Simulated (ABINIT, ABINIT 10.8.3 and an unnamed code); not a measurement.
## Cu2O (Cuprite): Bethe-Salpeter spectra with ABINIT

Wanted: excitons and ε₂ of Cu2O (Cuprite), with cost.

Calculated with ABINIT 10.8.3 and the unnamed code; LDA and many-body steps on it, plane waves.

The database entry behind the starting cell differs from later determinations by our own check (0.1 to 0.3 % short, probably kX units), so it need not match the best structure at ambient conditions.

In doubt: a PseudoDojo file used here is known to give poor structures and forces (steps 2, 3, 4, 6, 7), which bears on pressures, cells, forces and phonons.

## Step 1: Starting point

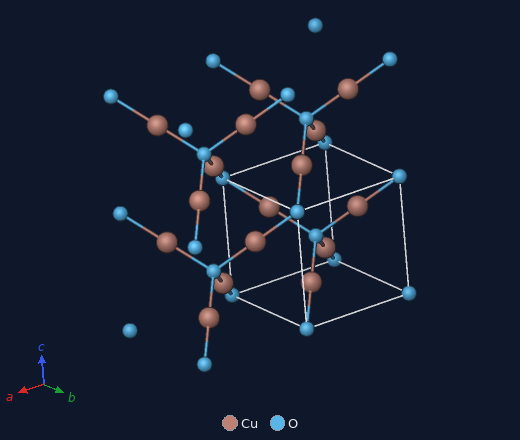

The starting structure, seen from a free direction (copper pink, oxygen blue). 2×1×2 cells are drawn. Bonds to atoms that aren't drawn are left out. Some periodic images of atoms are drawn too.

The cell and positions come from the Crystallography Open Database and are kept as given unless a step says otherwise.

## Step 2: Empty states on the mesh, 4×4×4 mesh, 165 bands

This step: ABINIT 10.8.3; DFT, LDA, plane waves, norm-conserving pseudopotentials.

The sums over transitions need many empty states on a uniform mesh; this step solves for them.

File run.abi:

```
acell 3*1.0 Angstrom
rprim 
  4.260000000000 0.000000000000 0.000000000000
  0.000000000000 4.260000000000 0.000000000000
  0.000000000000 0.000000000000 4.260000000000
ntypat 2
znucl 29 8
natom 6
typat 1 1 1 1 2 2
xred 
  0.250000000000 0.250000000000 0.250000000000
  0.250000000000 0.750000000000 0.750000000000
  0.750000000000 0.750000000000 0.250000000000
  0.750000000000 0.250000000000 0.750000000000
  0.000000000000 0.000000000000 0.000000000000
  0.500000000000 0.500000000000 0.500000000000
pp_dirpath "pseudos"
pseudos "Cu.upf, O.upf"
ecut 38
ngkpt 4 4 4
nshiftk 1
shiftk 0 0 0
kptopt 1
chksymbreak 0
iscf -2
irdden 1
istwfk *1
nband 165
nbdbuf 14
tolwfr 1e-09
nstep 60
prtvol 0
indata_prefix "in"
outdata_prefix "out"
tmpdata_prefix "tmp"
```

Started as:

```console
$ OMP_NUM_THREADS=1 mpirun -n 16 abinit run.abi > log
```

Numbers of over 12 decimals in the logs are rounded to 6 here.

The program printed:

```text
.Version 10.8.3 of ABINIT. v10.8.2 released Aug 2026.

 Symmetries : space group Pn -3 m (#224); Bravais cP (primitive cubic)
[... echo of the input left out ...]
== DATASET  1 ==================================================================
-   mpi_nproc: 16, omp_nthreads: 1 (-1 if OMP is not activated)
-    --> not optimal distribution: autoparal keyword recommended in input file <--

--- !DatasetInfo
iteration_state: {dtset: 1, }
dimensions: {natom: 6, nkpt: 10, mband: 165, nsppol: 1, nspinor: 1, nspden: 1, mpw: 5904, }
cutoff_energies: {ecut:  38.0, pawecutdg:  -1.0, }
[...]
2.60134    2.60134    2.62864    2.62864    2.62864    2.62966    2.64106    2.64106
   2.64106    2.65682    2.65682    2.65682    2.70298    2.70298    2.72436    2.73796
   2.73796    2.80803    2.80806    2.80807    2.85850
 prteigrs : prtvol=0 or 1, do not print more k-points.

== END DATASET(S) ==============================================================
================================================================================

 -outvars: echo values of variables after computation  --------
            nband         165
             nkpt          10
          spgroup         224
 [... the other variables as echoed above ...]

 Calculation completed.
```

This step gave:

* gap: 0.5080 eV
* k of the valence top: 0, 0, 0
* k of the conduction bottom: 0, 0, 0
* least direct gap: 0.5080 eV
* k points computed: 10
* lowest point of the top converged band, above the valence top: 63.6488 eV

On this mesh the gap is 0.508 eV.

The density comes from a self-consistent run that is not shown.

## Step 3: Screening, 4×4×4 mesh, 151 bands, screening to 119.7 eV

The RPA dielectric matrix is built and inverted for each q.

This step: RPA screening on LDA, plane waves, norm-conserving pseudopotentials.

Changes to run.abi since step 2:

```diff
@@ -24,10 +24,11 @@
 chksymbreak 0
-iscf -2
-irdden 1
 istwfk *1
-nband 165
-nbdbuf 14
-tolwfr 1e-09
-nstep 60
-prtvol 0
+occopt 1
+irdwfk 1
+optdriver 3
+nband 151
+ecuteps 4.4
+inclvkb 2
+awtr 1
+symchi 1
 indata_prefix "in"
```

The program printed:

```text
.Version 10.8.3 of ABINIT. v10.8.2 released Aug 2026.

 Symmetries : space group Pn -3 m (#224); Bravais cP (primitive cubic)
[... echo of the input left out ...]
== DATASET  1 ==================================================================
-   mpi_nproc: 16, omp_nthreads: 1 (-1 if OMP is not activated)

--- !DatasetInfo
iteration_state: {dtset: 1, }
dimensions: {natom: 6, nkpt: 10, mband: 151, nsppol: 1, nspinor: 1, nspden: 1, mpw: 5904, }
cutoff_energies: {ecut:  38.0, pawecutdg:  -1.0, }
[...]
--------------------------------------------------------------------------------
[... chi0 elements left out ...]
 For q-point:  0.000010 0.000020 0.000030
  dielectric constant =  11.4076
  dielectric constant without local fields =  12.0674

  Average fulfillment of the sum rule on Im[epsilon] for q-point    1 :     33.39  [%]
[... wings left out ...]
  q-point number  2        q = ( 0.250000, 0.000000, 0.000000) [r.l.u.]
--------------------------------------------------------------------------------
[... chi0 elements left out ...]
  Average fulfillment of the sum rule on Im[epsilon] for q-point    2 :     40.96  [%]

 [... 8 further q-points ...]
```

Numbers from this step:

- ε∞ with local fields, on this mesh, along the program's q direction: 11.41
- the same without local fields: 12.07
- plasma frequency: 39.62 eV
- plane waves in the screening matrix: 251

Local fields lower ε∞ by 5 %.

## Step 4: Self-energy, 4×4×4 mesh, 151 bands, screening to 119.7 eV

The self-energy is evaluated for the states that the input lists, and the levels follow from it, in one-shot runs by the linearised quasiparticle equation.

This step: G0W0 on LDA, plane waves, norm-conserving pseudopotentials.

Changes to run.abi since step 3:

```diff
@@ -27,8 +27,15 @@
 irdwfk 1
-optdriver 3
+optdriver 4
 nband 151
+gwcalctyp 0
+ecutsigx 38
+symsigma 1
+nkptgw 1
+kptgw 
+  0.0000000000 0.0000000000 0.0000000000
+bdgw 
+  42 47
 ecuteps 4.4
-inclvkb 2
-awtr 1
-symchi 1
+irdscr 1
+ppmodel 1
 indata_prefix "in"
```

The program printed:

```text
.Version 10.8.3 of ABINIT. v10.8.2 released Aug 2026.

 Symmetries : space group Pn -3 m (#224); Bravais cP (primitive cubic)
[... echo of the input left out ...]
== DATASET  1 ==================================================================
-   mpi_nproc: 16, omp_nthreads: 1 (-1 if OMP is not activated)

--- !DatasetInfo
iteration_state: {dtset: 1, }
dimensions: {natom: 6, nkpt: 10, mband: 151, nsppol: 1, nspinor: 1, nspden: 1, mpw: 5904, }
cutoff_energies: {ecut:  38.0, pawecutdg:  -1.0, }
[...]
45   6.232 -27.936 -25.506  -1.173   0.758  -0.320 -26.983   0.953   7.185
       46   6.919 -10.402  -6.506  -3.453   0.822  -0.216 -10.038   0.364   7.282
       47   6.919 -10.402  -6.506  -3.453   0.822  -0.216 -10.038   0.364   7.282

== END DATASET(S) ==============================================================
================================================================================

 -outvars: echo values of variables after computation  --------
           etotal      0.0000000000E+00
            nband         151
             nkpt          10
          spgroup         224
 [... the other variables as echoed above ...]

 Calculation completed.
```

This step gave:

- G0W0 gap on the points computed: 1.364 eV
- starting gap on the mesh: 0.5080 eV
- k of the valence top: 0, 0, 0
- k of the conduction bottom: 0, 0, 0
- least direct G0W0 gap on the computed points: 1.364 eV

The gap on the mesh goes from 0.51 eV to 1.36 eV, a correction of +0.86 eV.

The gap opens by 0.856 eV; the next steps shift the empty bands rigidly by 0.856 eV.

## Step 5: Dielectric constant by perturbation theory

This step: unnamed code; DFT, LDA, linear response to an electric field, plane waves, PAW.

The response to a uniform field gives ε∞, a yardstick for the screening that GW builds on its mesh.

File input.yaml:

```yaml
crystal:
  lattice:
    - [4.26, 0.0, 0.0]
    - [0.0, 4.26, 0.0]
    - [0.0, 0.0, 4.26]
  atoms:
    - { symbol: Cu, position: [0.25, 0.25, 0.25] }
    - { symbol: Cu, position: [0.25, 0.75, 0.75] }
    - { symbol: Cu, position: [0.75, 0.75, 0.25] }
    - { symbol: Cu, position: [0.75, 0.25, 0.75] }
    - { symbol: O, position: [0.0, 0.0, 0.0] }
    - { symbol: O, position: [0.5, 0.5, 0.5] }
kpoints:
  mp_grid: { grid: [6, 6, 6] }
hamiltonian:
  xc: lda
scf:
  occupations: { method: fixed }
dielectric: {}
```

Started as:

```console
$ dft run input.yaml --threads 16 --pin off --max-ram 29491MiB --backend cpu --events-out ev --progress --plain --runs-dir out
```

The program printed:

```text
Engine: dft, aarch64-unknown-linux-gnu
Pseudopotentials: kind: paw
Pseudopotential: Cu, paw, valence charge 19, recommended cutoff 420 eV (normal), Cu.paw
Pseudopotential: O, paw, valence charge 6, recommended cutoff 420 eV (normal), O.paw
Functional definition: SPW92
  exchange = slater_x
  correlation = pw_c
Crystal: 6 atoms, lattice volume = 77.309 Å³
[...]
site 3:
[...]
site 4:
[...]
0.00000   -0.00000   -1.63035
    site 5:
        -1.63035    0.00000    0.00000
        -0.00000   -1.63035    0.00000
         0.00000   -0.00000   -1.63035
  Z* charge neutrality: 2.448e-3 e pre-enforcement
  solved inside a basis spanned on kpoints, on 10×10×10 k-points transformed towards the longest dipole: ε∞ is read to err by 2.9e-2, Z* by 2.1e-2 e (field_mesh: kpoints solves on kpoints); Z* is corrected for what the basis lacks
[key lines of the parts left out:]
SCF converged after 10 iterations
Free energy (F): -27330.471196 eV
Fermi energy:    10.535262 eV
```

Run time: 23 s. Hardware: 16 threads; peak memory 1.2 GiB.

The field response gives a mean ε∞ of 9.12, which the model screening below takes as its input.

## Step 6: Model screening

This step: ABINIT 10.8.3; Bethe-Salpeter equation on LDA with a scissors shift, plane waves, norm-conserving pseudopotentials.

Optical absorption needs the electron-hole interaction, solved here in a basis of vertical transitions on the mesh.

Changes to run.abi since step 4:

```diff
@@ -27,15 +27,20 @@
 irdwfk 1
-optdriver 4
-nband 151
-gwcalctyp 0
-ecutsigx 38
-symsigma 1
-nkptgw 1
-kptgw 
-  0.0000000000 0.0000000000 0.0000000000
-bdgw 
-  42 47
-ecuteps 4.4
-irdscr 1
-ppmodel 1
+optdriver 99
+bs_calctype 1
+mbpt_sciss 0.856 eV
+bs_loband 39
+nband 50
+bs_exchange_term 1
+bs_coulomb_term 21
+bs_coupling 0
+bs_algorithm 2
+bs_freq_mesh 0 7 0.05 eV
+zcut 0.15 eV
+ecuteps 4
+ecutwfn 19
+inclvkb 2
+mdf_epsinf 9.12
+irdden 1
+bs_haydock_niter 300
+bs_haydock_tol -0.02 0
 indata_prefix "in"
```

Started as:

```console
$ OMP_NUM_THREADS=1 mpirun -n 16 abinit run.abi > log
```

The program printed:

```text
.Version 10.8.3 of ABINIT. v10.8.2 released Aug 2026.

 Symmetries : space group Pn -3 m (#224); Bravais cP (primitive cubic)
[... echo of the input left out ...]
== DATASET  1 ==================================================================
-   mpi_nproc: 16, omp_nthreads: 1 (-1 if OMP is not activated)

--- !DatasetInfo
iteration_state: {dtset: 1, }
dimensions: {natom: 6, nkpt: 10, mband: 50, nsppol: 1, nspinor: 1, nspden: 1, mpw: 2103, }
cutoff_energies: {ecut:  19.0, pawecutdg:  -1.0, }
electrons: {nelect:   8.80000000E+01, charge:   0.00000000E+00, occopt:   1.00000000E+00, tsmear:   1.00000000E-02, }

 Exciton: Calculation of dielectric properties by solving the Bethe-Salpeter equation
 in frequency domain and reciprocal space on a transitions basis set.
 Based on a program developed by L. Reining, V. Olevano, F. Sottile,
 S. Albrecht, and G. Onida. Incorporated in ABINIT by M. Giantomassi.

.Using double precision arithmetic ; gwpc =  8

[... cell and pseudopotentials left out ...]
--------------------------------------------------------------------------------

 ==== K-mesh for the wavefunctions ====
 Number of points in the irreducible wedge :    10
[... list of points left out ...]
 Together with 48 symmetry operations and time-reversal symmetry
 yields    64 points in the full Brillouin Zone.

 ==== Q-mesh for the screening function ====
 Number of points in the irreducible wedge :    10
[... list of points left out ...]
 Together with 48 symmetry operations and time-reversal symmetry
 yields    64 points in the full Brillouin Zone.

 vcoul_init : cutoff-mode = AUXILIARY_FUNCTION
 q-points for optical limit:   1
     1)      0.000010    0.000020    0.000030
 setmesh: FFT mesh size selected  =    24x   24x   24
          total number of points  =        13824

 ==== Fundamental parameters for the solution of the Bethe-Salpeter equation: ====
 Algorithm: Haydock technique.
 Dimension of the v, W matrices,  npweps  = 203
 Cutoff for the wavefunctions,    npwwfn  = 2103
 Number of k-points in the IBZ,   nkibz   = 10
 Highest empty band included,     nband   = 50
 === Spin UP ===
 Number of resonant transitions          2304
 Lowest occupied state                   39
 Highest occupied state                  44
 Lowest unoccupied state                 45
 Highest unoccupied state                50
 Minimum frequency [eV]           Emin    =   0.00
 Maximum frequency [eV]           Emax    =   7.00
 Frequency step [eV]              dE      =   0.05
 Lorentzian broadening [eV]       eta     =   0.15
 RPA L0 with KS energies and KS wavefunctions
 Scissors operator energy [eV] =          0.86
 Local fields effects (v term) included
 Excitonic effects (W term) included
 Full W_GG' included
 W is approximated with the model dielectric function
 Resonant-only calculation (Hermitian case)

 Calculating epsilon_Macro(q-->0,w), along the following directions:
 q = (  1.281234  0.000000  0.000000) [r.l.u.]
 q = (  0.000000  1.281234  0.000000) [r.l.u.]
 q = (  0.000000  0.000000  1.281234) [r.l.u.]
 q = (  1.281234  0.000000  0.000000) [r.l.u.]
 q = (  0.000000  1.281234  0.000000) [r.l.u.]
 q = (  0.000000  0.000000  1.281234) [r.l.u.]
 Number of electrons calculated from density =   87.2543; Expected =   88.0000
 average of density, n =  0.167248
 r_s =    1.1259
 omega_plasma =   39.4490 [eV]

. Writing resonant excitonic Hamiltonian on file out_BSR; file size=   0.04 [Gb].
 Writing KS-RPA macroscopic dielectric function without local fields to file: out_RPA_NLF_MDF
 Writing GW-RPA macroscopic dielectric function without local fields to file: out_GW_NLF_MDF
 >>> Haydock algorithm converged twice within haydock_tol=  -2.00E-02 after less than 100 iterations.
 >>> Haydock algorithm converged twice within haydock_tol=  -2.00E-02 after less than 100 iterations.
 >>> Haydock algorithm converged twice within haydock_tol=  -2.00E-02 after less than 100 iterations.
 >>> Haydock algorithm converged twice within haydock_tol=  -2.00E-02 after less than 100 iterations.
 >>> Haydock algorithm converged twice within haydock_tol=  -2.00E-02 after less than 100 iterations.
 >>> Haydock algorithm converged twice within haydock_tol=  -2.00E-02 after less than 100 iterations.
 Writing EXC Macroscopic dielectric function to file: out_EXC_MDF

 Macroscopic dielectric function:
 omega [eV] <KS_RPA_nlf>  <GW_RPA_nlf>  <BSE>
   0.0000   9.3576   0.0000   6.9932   0.0000   7.9467   0.0000
   0.0500   9.3638   0.0393   6.9949   0.0102   7.9494   0.0163
   0.1000   9.3825   0.0793   6.9999   0.0205   7.9574   0.0328
   0.1500   9.4141   0.1206   7.0083   0.0308   7.9708   0.0494
   0.2000   9.4589   0.1639   7.0202   0.0414   7.9897   0.0665
   0.2500   9.5176   0.2102   7.0355   0.0521   8.0142   0.0840
   0.3000   9.5913   0.2604   7.0544   0.0631   8.0445   0.1021
   0.3500   9.6810   0.3157   7.0770   0.0745   8.0808   0.1209
   0.4000   9.7885   0.3778   7.1033   0.0863   8.1233   0.1408
   0.4500   9.9156   0.4484   7.1335   0.0985   8.1725   0.1617

== END DATASET(S) ==============================================================
================================================================================

 -outvars: echo values of variables after computation  --------
           etotal      0.0000000000E+00
            nband          50
             nkpt          10
          spgroup         224
 [... the other variables as echoed above ...]

 Calculation completed.
```

Numbers from this step:

```yaml
direct_gap_of_the_transition_levels: 1.364 eV
transitions_in_the_window: 2304
coulomb_term_of_one_mesh_cell: 0.2630 eV
```

The ε₂ has structure finer than the step of the table below, so its rows give means over 0.25 eV, whole bins alone (the curve runs from 0 to 6.95 eV). Peaks (eV: height): BSE 1.800: 14.0, 2.850: 13.2, 3.250: 15.4, 4.200: 11.3; no electron-hole interaction 2.050: 12.1, 3.150: 10.3, 3.600: 14.7, 4.550: 12.1; Kohn-Sham, no shift 1.200: 12.0, 2.300: 10.2, 2.750: 14.7, 3.700: 12.1.

Mean over the three Cartesian directions of q; broadening 0.15 eV; transition window only. Limits: finite bands, cutoff and mesh; d shell near the gap, gap tends to lie low; exciton not shown settled in the k mesh. ε₂ against photon energy; means over each step:

| photon energy (eV) | BSE | no electron-hole interaction | Kohn-Sham, no shift |
| --- | --- | --- | --- |
| 0.25 | 0.0847 | 0.0525 | 0.215 |
| 0.50 | 0.186 | 0.112 | 0.549 |
| 0.75 | 0.331 | 0.190 | 1.39 |
| 1.00 | 0.588 | 0.307 | 5.19 |
| 1.25 | 1.19 | 0.519 | 9.39 |
| 1.50 | 3.49 | 1.02 | 3.15 |
| 1.75 | 11.2 | 2.89 | 1.95 |
| 2.00 | 6.00 | 9.49 | 3.26 |
| 2.25 | 2.60 | 5.34 | 8.50 |
| 2.50 | 3.32 | 2.14 | 9.34 |
| 2.75 | 9.14 | 2.38 | 13.7 |
| 3.00 | 11.9 | 6.20 | 8.98 |
| 3.25 | 14.4 | 9.05 | 6.86 |
| 3.50 | 9.75 | 12.4 | 9.44 |
| 3.75 | 6.57 | 11.8 | 11.1 |
| 4.00 | 9.12 | 6.68 | 6.91 |
| 4.25 | 10.2 | 8.32 | 4.73 |
| 4.50 | 5.94 | 11.1 | 4.87 |
| 4.75 | 3.45 | 8.85 | 2.93 |
| 5.00 | 3.66 | 5.08 | 2.41 |
| 5.25 | 2.60 | 5.09 | 2.55 |
| 5.50 | 1.83 | 3.78 | 1.94 |
| 5.75 | 2.19 | 2.35 | 1.42 |
| 6.00 | 1.86 | 2.56 | 1.18 |
| 6.25 | 1.23 | 2.32 | 1.01 |
| 6.50 | 1.06 | 1.55 | 0.852 |
| 6.75 | 0.889 | 1.30 | 0.897 |

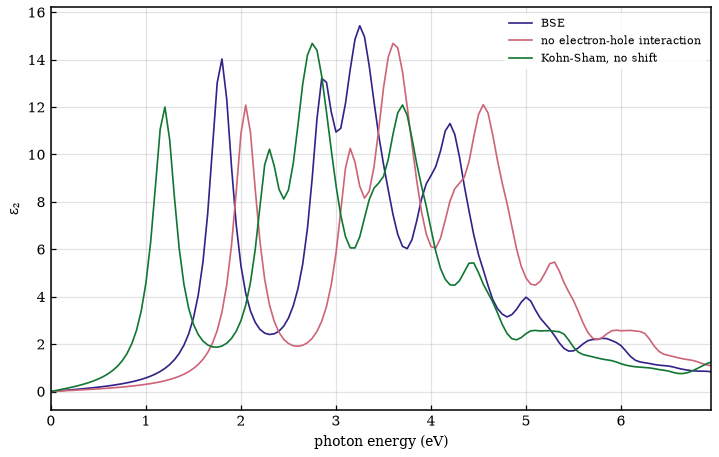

ε₂ against photon energy.

## Step 7: Empty states on the mesh, 4×4×4 mesh, 62 bands

This step: DFT, LDA, plane waves, norm-conserving pseudopotentials.

Changes to run.abi since step 6:

```diff
@@ -21,26 +21,13 @@
 nshiftk 1
-shiftk 0 0 0
-kptopt 1
+shiftk 0.11 0.21 0.31
+kptopt 3
 chksymbreak 0
+iscf -2
+irdden 1
 istwfk *1
-occopt 1
-irdwfk 1
-optdriver 99
-bs_calctype 1
-mbpt_sciss 0.856 eV
-bs_loband 39
-nband 50
-bs_exchange_term 1
-bs_coulomb_term 21
-bs_coupling 0
-bs_algorithm 2
-bs_freq_mesh 0 7 0.05 eV
-zcut 0.15 eV
-ecuteps 4
-ecutwfn 19
-inclvkb 2
-mdf_epsinf 9.12
-irdden 1
-bs_haydock_niter 300
-bs_haydock_tol -0.02 0
+nband 62
+nbdbuf 4
+tolwfr 1e-09
+nstep 60
+prtvol 0
 indata_prefix "in"
```

The program printed:

```text
.Version 10.8.3 of ABINIT. v10.8.2 released Aug 2026.

 Symmetries : space group Pn -3 m (#224); Bravais cP (primitive cubic)
[... echo of the input left out ...]
== DATASET  1 ==================================================================
-   mpi_nproc: 16, omp_nthreads: 1 (-1 if OMP is not activated)

--- !DatasetInfo
iteration_state: {dtset: 1, }
dimensions: {natom: 6, nkpt: 64, mband: 62, nsppol: 1, nspinor: 1, nspden: 1, mpw: 5867, }
cutoff_energies: {ecut:  38.0, pawecutdg:  -1.0, }
[...]
0.15630    0.19870    0.20542    0.20939    0.23204    0.26321    0.26813    0.48452
   0.49696    0.50028    0.52623    0.53637    0.54984    0.61062    0.67100    0.67688
   0.68066    0.69197    0.70253    0.78008    0.78454    0.78698
 prteigrs : prtvol=0 or 1, do not print more k-points.

== END DATASET(S) ==============================================================
================================================================================

 -outvars: echo values of variables after computation  --------
            nband          62
             nkpt          64
          spgroup         224
 [... the other variables as echoed above ...]

 Calculation completed.
```

This step gave:

| Quantity | Value |
| --- | --- |
| gap | 0.6163 eV |
| k of the valence top | 0.0275, 0.0525, 0.0775 |
| k of the conduction bottom | 0.0275, 0.0525, 0.0775 |
| least direct gap | 0.6163 eV |
| k points computed | 64 |
| lowest point of the top converged band, above the valence top | 12.93 eV |

On this mesh the gap is 0.616 eV.

(Part 1 of 3 ends here.)

[Paths, hosts, dates, memory and timing lines, banners, echoed tables and standing remarks are left out of the program output.]

[Logs are printed without paths, hosts, clocks, repeated set-up lines and the standing remarks that a program may print on its own settings, such as how far it seeks lower states.]

[Runs of the session that timed out or met a known fault of the program may be left out.]

[Hosts, paths, dates, database ids (printed as entryN), source tags and the programs' standing remarks are cut or masked in the printed files.]

[G0W0 gaps are taken among the corrected bands and points alone; a level outside them can change the order at an edge.]

[Where the unnamed code stands beside ABINIT at settings called matched, ABINIT's density can come from a denser mesh and the files from another edition; pairs whose starting gaps differed by over 0.03 eV were left out, so agreement reads better than it is.]
